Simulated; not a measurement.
# BeP₂: crystal structure

BeP₂ in the monoclinic space group C2/c, with a = 10.066 Å, b = 10.066 Å, c = 7.939 Å and β = 108.4°. Cell and atoms were relaxed with PBE.

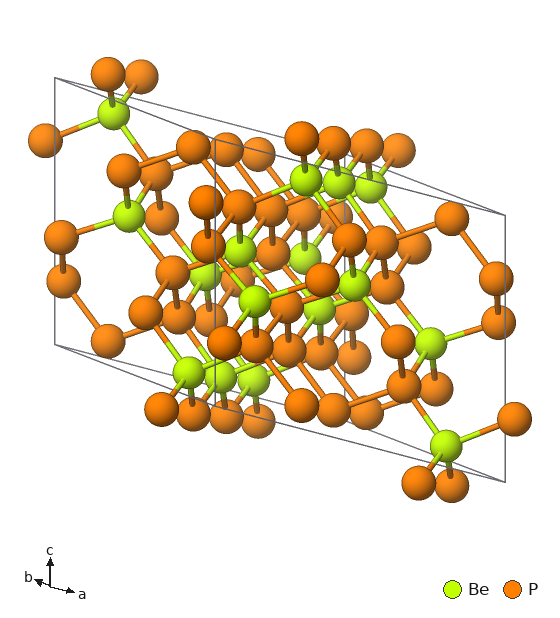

Thin lines mark the conventional cell. Atoms beyond the cell are drawn where they complete the neighbours of those inside.

**By how many P atoms is Be surrounded, and in which shape?** Four P, at the corners of a tetrahedron, 2.12–2.19 Å away.

**And seen from P: to which atoms is it bound?** To two Be and two P.

The structure is taken as given: this run doesn't tell whether it is the form that the compound takes at room conditions.

Cost of the run (cell relaxation, PBE, BeP2, 24 atoms, k-mesh 4×4×4, cutoff 420 eV): 3.1 min of wall time on 1 thread of Arm Neoverse V2, shared host.
